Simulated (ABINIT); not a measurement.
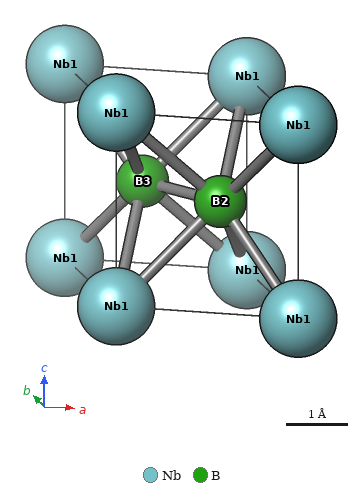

Fig. 1: The structure as given in the input (ball-and-stick view of the cell of the calculation, seen slightly off an axis; atoms are numbered from 1 in the order of the input). An atom can appear more than once, as a periodic image. Near neighbours in the periodic cell (some may lie outside the picture): Nb has 12 B at 2.43 Å; B has 3 B at 1.78 Å and 6 Nb at 2.43 Å.

# Run report: NbB2, positron calculation (part 1 of 2)

The run: positron calculation of NbB2 (P6/mmm, 3 atoms in the cell). Method and program: Kohn-Sham DFT of a periodic cell, PBEsol, JTH PAW PBE v2.0, no spin polarisation (ABINIT 10.8.3).

The structure derives from an entry of the Crystallography Open Database.

What the program printed:
```
.Version 10.8.3 of ABINIT
 DATASET    1 : space group P6/m m m (#191); Bravais hP (primitive hexag.)
================================================================================
 Values of the parameters that define the memory need for DATASET  1.
     intxc =       0    ionmov =       0      iscf =      17    lmnmax =      18
     lnmax =       6     mgfft =      24  mpssoang =       3    mqgrid =    3001
     natom =       3  nloc_mem =       2    nspden =       1   nspinor =       1
    nsppol =       1      nsym =      24    n1xccc =       1    ntypat =       2
    occopt =       3   xclevel =       2
       mpw =         575          nfft =       13824          nkpt =          32
 PAW method is used; the additional fine FFT grid is defined by:
   mgfftf=        32    nfftf =     28800
================================================================================
================================================================================

 DATASET    2 : space group P6/m m m (#191); Bravais hP (primitive hexag.)
================================================================================
 Values of the parameters that define the memory need for DATASET  2.
     intxc =       0    ionmov =       0      iscf =      17    lmnmax =      18
     lnmax =       6     mgfft =      24  mpssoang =       3    mqgrid =    3001
     natom =       3  nloc_mem =       2    nspden =       1   nspinor =       1
    nsppol =       1      nsym =      24    n1xccc =       1    ntypat =       2
    occopt =       2   xclevel =       2
       mpw =         282          nfft =       13824          nkpt =           1
 PAW method is used; the additional fine FFT grid is defined by:
   mgfftf=        32    nfftf =     28800
================================================================================
================================================================================

--------------------------------------------------------------------------------
------------- Echo of variables that govern the present computation ------------
--------------------------------------------------------------------------------
 -outvars: echo values of preprocessed input variables --------
            acell      5.8316948206E+00  5.8316948206E+00  6.2474345680E+00 Bohr
              amu      9.29063800E+01  1.08110000E+01
             ecut      1.60000000E+01 Hartree
           getden1          0
           getden2          1
              ixc     -116133
           jdtset        1    2
           kptopt1          1
           kptopt2          0
         kptrlatt        7    0    0      0    7    0      0    0    6
          kptrlen1     3.74846074E+01
          kptrlen2     3.00000000E+01
            natom           3
            nband1         14
            nband2          1
           ndtset           2
            ngfft          24      24      24
          ngfftdg          30      30      32
             nkpt1         32
             nkpt2          1
            nline1          4
            nline2         10
           nnsclo1          0
           nnsclo2          2
            nstep          80
             nsym          24
           ntypat           2
           occopt1          3
           occopt2          2
        optforces1          2
        optforces2          0
        optstress1          1
        optstress2          0
        pawecutdg      3.20000000E+01 Hartree
         positron1          0
         positron2          1
           prtden1          1
           prtden2          0
        prtebands           0
           prteig           0
            prtwf           0
            rprim      1.0000000000E+00  0.0000000000E+00  0.0000000000E+00
                      -5.0000000000E-01  8.6602540380E-01  0.0000000000E+00
                       0.0000000000E+00  0.0000000000E+00  1.0000000000E+00
           shiftk1     0.00000000E+00  0.00000000E+00  0.00000000E+00
           shiftk2     5.00000000E-01  5.00000000E-01  5.00000000E-01
          spgroup         191
           toldfe1     0.00000000E+00 Hartree
           toldfe2     1.00000000E-07 Hartree
           tolvrs1     1.00000000E-10
           tolvrs2     0.00000000E+00
           tsmear1     1.83746611E-03 Hartree
           tsmear2     1.00000000E-02 Hartree
            typat      1  2  2
           useylm           1
           xangst      0.0000000000E+00  0.0000000000E+00  0.0000000000E+00
                       1.5429999990E+00  8.9085146477E-01  1.6529999989E+00
                       2.1231492239E-17  1.7817029295E+00  1.6529999989E+00
            xcart      0.0000000000E+00  0.0000000000E+00  0.0000000000E+00
                       2.9158474103E+00  1.6834652873E+00  3.1237172840E+00
                       4.0121705576E-17  3.3669305746E+00  3.1237172840E+00
             xred      0.0000000000E+00  0.0000000000E+00  0.0000000000E+00
                       6.6666666667E-01  3.3333333333E-01  5.0000000000E-01
                       3.3333333333E-01  6.6666666667E-01  5.0000000000E-01
            znucl       41.00000    5.00000

================================================================================

 chkinp: Checking input parameters for consistency, jdtset=   1.

 chkinp: Checking input parameters for consistency, jdtset=   2.

================================================================================
== DATASET  1 ==================================================================

--- !DatasetInfo
iteration_state: {dtset: 1, }
dimensions: {natom: 3, nkpt: 32, mband: 14, nsppol: 1, nspinor: 1, nspden: 1, mpw: 575, }
cutoff_energies: {ecut:  16.0, pawecutdg:  32.0, }
electrons: {nelect:   1.90000000E+01, charge:   0.00000000E+00, occopt:   3.00000000E+00, tsmear:   1.83746611E-03, }
meta: {optdriver: 0, ionmov: 0, optcell: 0, iscf: 17, paral_kgb: 0, }
...

 Real(R)+Recip(G) space primitive vectors, cartesian coordinates (Bohr,Bohr^-1):
 R(1)=  5.8316948  0.0000000  0.0000000  G(1)=  0.1714767  0.0990021  0.0000000
 R(2)= -2.9158474  5.0503959  0.0000000  G(2)=  0.0000000  0.1980043  0.0000000
 R(3)=  0.0000000  0.0000000  6.2474346  G(3)=  0.0000000  0.0000000  0.1600657
 Unit cell volume ucvol=  1.8400174E+02 bohr^3
 Angles (23,13,12)=  9.00000000E+01  9.00000000E+01  1.20000000E+02 degrees

 Coarse grid specifications (used for wave-functions):

 getcut: wavevector=  0.0000  0.0000  0.0000  ngfft=  24  24  24
         ecut(hartree)=     16.000   => boxcut(ratio)=   2.13346

 Fine grid specifications (used for densities):

 getcut: wavevector=  0.0000  0.0000  0.0000  ngfft=  30  30  32
         ecut(hartree)=     32.000   => boxcut(ratio)=   2.01144

--- Pseudopotential description ------------------------------------------------
- pspini: atom type   1  psp file is ./Nb.GGA_PBE-JTH.xml
 Pseudopotential format is: paw10
 basis_size (lnmax)=  6 (lmn_size= 18), orbitals=   0   0   1   1   2   2
 Spheres core radius: rc_sph= 2.22094190
 Shapefunction is BESSEL type: shapef(r,l)=aa(1,l)*jl(q(1,l)*r)+aa(2,l)*jl(q(2,l)*r)
 Radius for shape functions =  1.90969629
 Compensation charge density is not taken into account in XC energy/potential

- pspini: atom type   2  psp file is ./B.GGA_PBE-JTH.xml
 Pseudopotential format is: paw10
 basis_size (lnmax)=  4 (lmn_size=  8), orbitals=   0   0   1   1
 Spheres core radius: rc_sph= 1.70616958
 Shapefunction is SIN type: shapef(r)=[sin(pi*r/rshp)/(pi*r/rshp)]**2
 Radius for shape functions =  1.40269776
 Compensation charge density is not taken into account in XC energy/potential

   4.56948581E+02                                ecore*ucvol(ha*bohr**3)
--------------------------------------------------------------------------------

================================================================================

--- !BeginCycle
iteration_state: {dtset: 1, }
solver: {iscf: 17, nstep: 80, nline: 4, wfoptalg: 10, }
tolerances: {tolvrs: 1.00E-10, }
...

     iter   Etot(hartree)      deltaE(h)  residm     nres2
 ETOT  1  -63.277945677734    -6.328E+01 4.278E-01 1.455E+01
 ETOT  2  -63.322690127699    -4.474E-02 2.347E-02 2.155E+00
 ETOT  3  -63.320628189409     2.062E-03 6.045E-03 2.346E-01
 ETOT  4  -63.320821205167    -1.930E-04 2.151E-03 1.891E-03
 ETOT  5  -63.320826192114    -4.987E-06 6.903E-04 4.985E-04
 ETOT  6  -63.320826198505    -6.391E-09 6.044E-04 1.403E-04
 ETOT  7  -63.320825586279     6.122E-07 4.463E-04 5.068E-06
 ETOT  8  -63.320825584348     1.931E-09 1.994E-04 9.027E-08
 ETOT  9  -63.320825586145    -1.796E-09 2.245E-04 2.048E-07
 ETOT 10  -63.320825584899     1.246E-09 9.025E-05 4.259E-09
 ETOT 11  -63.320825584906    -7.567E-12 9.743E-05 2.801E-11

 At SCF step   11       nres2   =  2.80E-11 < tolvrs=  1.00E-10 =>converged.

 Cartesian components of stress tensor (hartree/bohr^3)
  sigma(1 1)= -1.76050571E-05  sigma(3 2)=  0.00000000E+00
  sigma(2 2)= -1.76050575E-05  sigma(3 1)=  0.00000000E+00
  sigma(3 3)=  5.71773273E-07  sigma(2 1)=  0.00000000E+00

--- !ResultsGS
iteration_state: {dtset: 1, }
comment   : Summary of ground state results
lattice_vectors:
- [  5.8316948,   0.0000000,   0.0000000, ]
- [ -2.9158474,   5.0503959,   0.0000000, ]
- [  0.0000000,   0.0000000,   6.2474346, ]
lattice_lengths: [   5.83169,    5.83169,    6.24743, ]
lattice_angles: [ 90.000,  90.000, 120.000, ] # degrees, (23, 13, 12)
lattice_volume:   1.8400174E+02
convergence: {deltae: -7.567E-12, res2:  2.801E-11, residm:  9.743E-05, diffor: null, }
etotal    :  -6.33208256E+01
entropy   :   0.00000000E+00
fermie    :   5.53888296E-01
cartesian_stress_tensor: # hartree/bohr^3
- [ -1.76050571E-05,   0.00000000E+00,   0.00000000E+00, ]
- [  0.00000000E+00,  -1.76050575E-05,   0.00000000E+00, ]
- [  0.00000000E+00,   0.00000000E+00,   5.71773273E-07, ]
pressure_GPa:   3.3970E-01
xred      :
- [  0.0000E+00,   0.0000E+00,   0.0000E+00, Nb]
- [  6.6667E-01,   3.3333E-01,   5.0000E-01,  B]
- [  3.3333E-01,   6.6667E-01,   5.0000E-01,  B]
cartesian_forces: # hartree/bohr
- [ -0.00000000E+00,  -0.00000000E+00,  -0.00000000E+00, ]
- [ -2.30863009E-29,  -1.33288820E-29,  -0.00000000E+00, ]
- [  2.30863009E-29,   1.33288820E-29,  -0.00000000E+00, ]
force_length_stats: {min:   0.00000000E+00, max:   2.66577640E-29, mean:   1.77718427E-29, }
...

 Integrated electronic density in atomic spheres:
 ------------------------------------------------
 Atom  Sphere_radius  Integrated_density
    1        2.22094         10.27225758
    2        1.70617          1.90242107
    3        1.70617          1.90242107

================================================================================

 ----iterations are completed or convergence reached----

 Mean square residual over all n,k,spin=   56.938E-08; max=  97.433E-06
 reduced coordinates (array xred) for    3 atoms
       0.000000000000      0.000000000000      0.000000000000
       0.666666666667      0.333333333333      0.500000000000
       0.333333333333      0.666666666667      0.500000000000
 rms dE/dt=  6.3466E-29; max dE/dt=  1.3463E-28; dE/dt below (all hartree)
    1       0.000000000000      0.000000000000      0.000000000000
    2       0.000000000000      0.000000000000      0.000000000000
    3      -0.000000000000      0.000000000000      0.000000000000

 cartesian coordinates (angstrom) at end:
    1      0.00000000000000     0.00000000000000     0.00000000000000
    2      1.54299999895450     0.89085146477198     1.65299999887520
    3      0.00000000000000     1.78170292954396     1.65299999887520

 cartesian forces (hartree/bohr) at end:
    1     -0.00000000000000    -0.00000000000000    -0.00000000000000
    2     -0.00000000000000    -0.00000000000000    -0.00000000000000
    3      0.00000000000000     0.00000000000000    -0.00000000000000
 frms,max,avg= 1.2566590E-29 2.3086301E-29   0.000E+00  0.000E+00  0.000E+00 h/b

 cartesian forces (eV/Angstrom) at end:
    1     -0.00000000000000    -0.00000000000000    -0.00000000000000
    2     -0.00000000000000    -0.00000000000000    -0.00000000000000
    3      0.00000000000000     0.00000000000000    -0.00000000000000
 frms,max,avg= 6.4620006E-28 1.1871453E-27   0.000E+00  0.000E+00  0.000E+00 e/A
 length scales=  5.831694820600  5.831694820600  6.247434568000 bohr
              =  3.085999997909  3.085999997909  3.305999997750 angstroms
 Fermi (or HOMO) energy (hartree) =   0.55389   Average Vxc (hartree)=  -0.48402
 Eigenvalues (hartree) for nkpt=  32  k points:
 kpt#   1, nband= 14, wtk=  0.00340, kpt=  0.0000  0.0000  0.0000 (reduced coord)
  -1.49716   -0.62279   -0.60621   -0.60621    0.01980    0.38719    0.38750    0.38750
   0.43049    0.59507    0.59507    0.66427    0.66427    0.70686
      occupation numbers for kpt#   1
   2.00000    2.00000    2.00000    2.00000    2.00000    2.00000    2.00000    2.00000
   2.00000    0.00000    0.00000    0.00000    0.00000    0.00000
 prteigrs : prtvol=0 or 1, do not print more k-points.
```

Command: `abinit run.abi > log 2>&1`.
